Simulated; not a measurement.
## Run report: Sb⁺, atomic calculation

System: the antimony ion Sb⁺ in the configuration [Kr] 4d10 5s2 5p2 (5p1/2: 2).
Method: Dirac Kohn-Sham, PBE, spin-unpolarised, spherical densities, finite nucleus (the in-house radial solver).

## Input file
```
Z 51
configuration [Kr] 4d10 5s2 5p2 5p0
relativity Dirac
functional pbe,pbe
spin unpolarised
j_filling energy
nucleus finite rms 4.6802 fm
c 137.035999084
```

Energies in input and log are in hartree, lengths in bohr (the nuclear radius in fm).

Hardware: 1 CPU thread, shared host.

## Output
```
1s1/2   1   2.0000       -1113.18154654
2s1/2   1   2.0000        -169.59820561
2p1/2   1   2.0000        -158.68806160
2p3/2   1   4.0000        -149.43410644
3s1/2   1   2.0000         -33.49372818
3p1/2   1   2.0000         -29.03358367
3p3/2   1   4.0000         -27.32602057
3d3/2   1   4.0000         -19.45035294
3d5/2   1   6.0000         -19.09549422
4s1/2   1   2.0000          -5.76464498
4p1/2   1   2.0000          -4.25648401
4p3/2   1   4.0000          -3.94088631
4d3/2   1   4.0000          -1.55723579
4d5/2   1   6.0000          -1.51149339
5s1/2   1   2.0000          -0.74978920
5p1/2   1   2.0000          -0.45258105
5p3/2   1   0.0000          -0.42577867
Etot -6483.043855541017
Ekin 6840.840197015772
Encl -15727.617998030992
Eh 2574.1117325940977
Exc -170.37778711989523
err 9.745232229743756e-09
it 14
```

## Orbitals

```
orbital  occupation  energy (eV)  ⟨r⟩ (bohr)  outer maximum (bohr)
     1s           2     −30291.2     0.02842                0.0183
     2s           2      −4615.0      0.1222                 0.104
  2p1/2           2      −4318.1      0.1033                0.0798
  2p3/2           4      −4066.3      0.1087                0.0844
     3s           2     −911.411      0.3302                 0.300
  3p1/2           2     −790.044      0.3208                 0.286
  3p3/2           4     −743.579      0.3321                 0.297
  3d3/2           4     −529.271      0.3033                 0.243
  3d5/2           6     −519.615      0.3069                 0.246
     4s           2     −156.864      0.7908                 0.723
  4p1/2           2     −115.825      0.8325                 0.746
  4p3/2           4     −107.237      0.8616                 0.771
  4d3/2           4      −42.375       1.021                 0.842
  4d5/2           6      −41.130       1.035                 0.851
     5s           2      −20.403       2.164                  1.88
  5p1/2           2      −12.315       2.613                  2.20
  5p3/2           0      −11.586       2.716                  2.29
```

## Slater integrals of the outer shells (hartree)

```
       integral   value
F0(5p1/2,5p1/2)  0.3456
F2(5p1/2,5p1/2)  0.1845
F0(5p1/2,5s1/2)  0.3754
G1(5p1/2,5s1/2)  0.2483
F0(5p1/2,4d5/2)  0.4355
F2(5p1/2,4d5/2)  0.1174
G1(5p1/2,4d5/2)  0.0414
G3(5p1/2,4d5/2)  0.0360
```

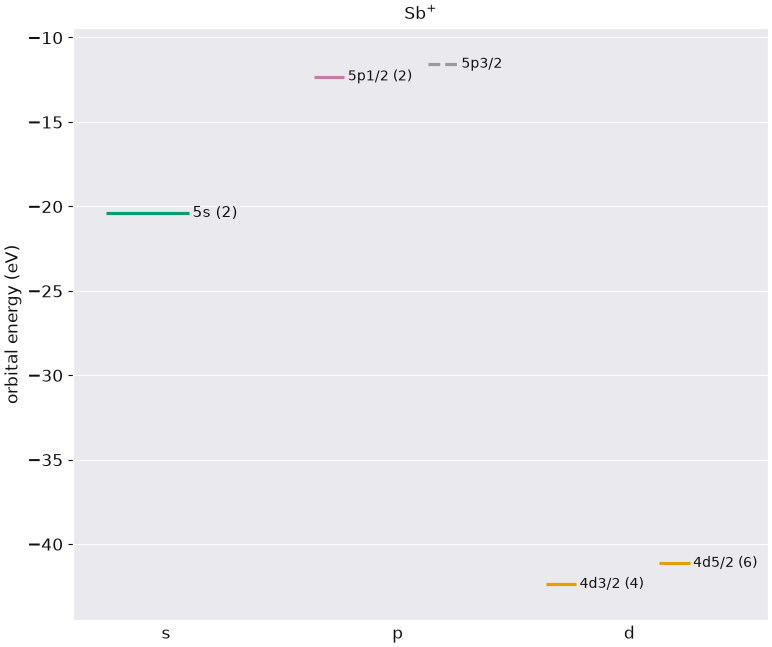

Fig. 1: The outer levels are drawn by angular momentum (occupations in brackets, the lower j at the left of each column, empty levels dashed). The highest occupied level is 5p1/2 at −12.3 eV. From the top down the occupied levels run 5p1/2 (−12.3 eV), 5s (−20.4 eV), 4d5/2 (−41.1 eV), 4d3/2 (−42.4 eV). The lowest empty level drawn is 5p3/2 at −11.6 eV. Spin-orbit splittings: 5p 0.729 eV, 4d 1.24 eV.

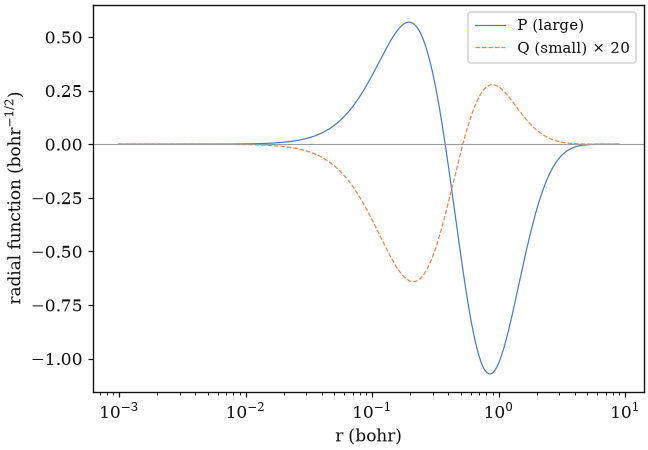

Fig. 2: The large and small radial components of one occupied spinor. It is 4d5/2. The spinor has κ = −3: the large component has l = 2 and 1 radial node (r = 0.378 bohr), the small one has l = 3. The small component carries 0.036 % of the norm; ⟨r⟩ = 1.03 bohr and the eigenvalue is −41.1 eV. The nodes of P give n − l − 1 and its extent picks the shell; Q has as many nodes as P for κ < 0 and one more for κ > 0.

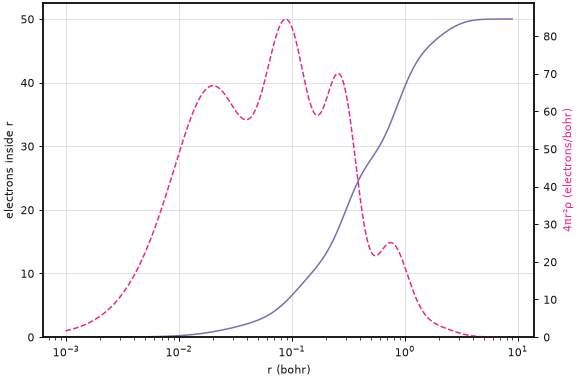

Fig. 3: The number of electrons inside radius r (solid) and the radial density 4πr²ρ (dashed). The count levels off at 50 electrons. Half of them lie within 0.399 bohr, 90 % within 1.50 bohr and 99 % within 3.41 bohr. The radial density has minima at 0.0391, 0.168 and 0.548 bohr, where the count stands at 2.0, 11.2 and 29.0; these part the shells that the density resolves.

## Summary

- outcome: converged
- total energy: −6483.0439 hartree
- kinetic energy: 6840.8402 hartree
- electron–nucleus energy: −15727.6180 hartree
- Hartree energy: 2574.1117 hartree
- exchange–correlation energy: −170.377787 hartree
- radius at density 0.001 e/bohr³: 4.24 bohr
- SCF iterations: 14

The run behind this needed 0.17 s (wall time) on one thread (processor not recorded).
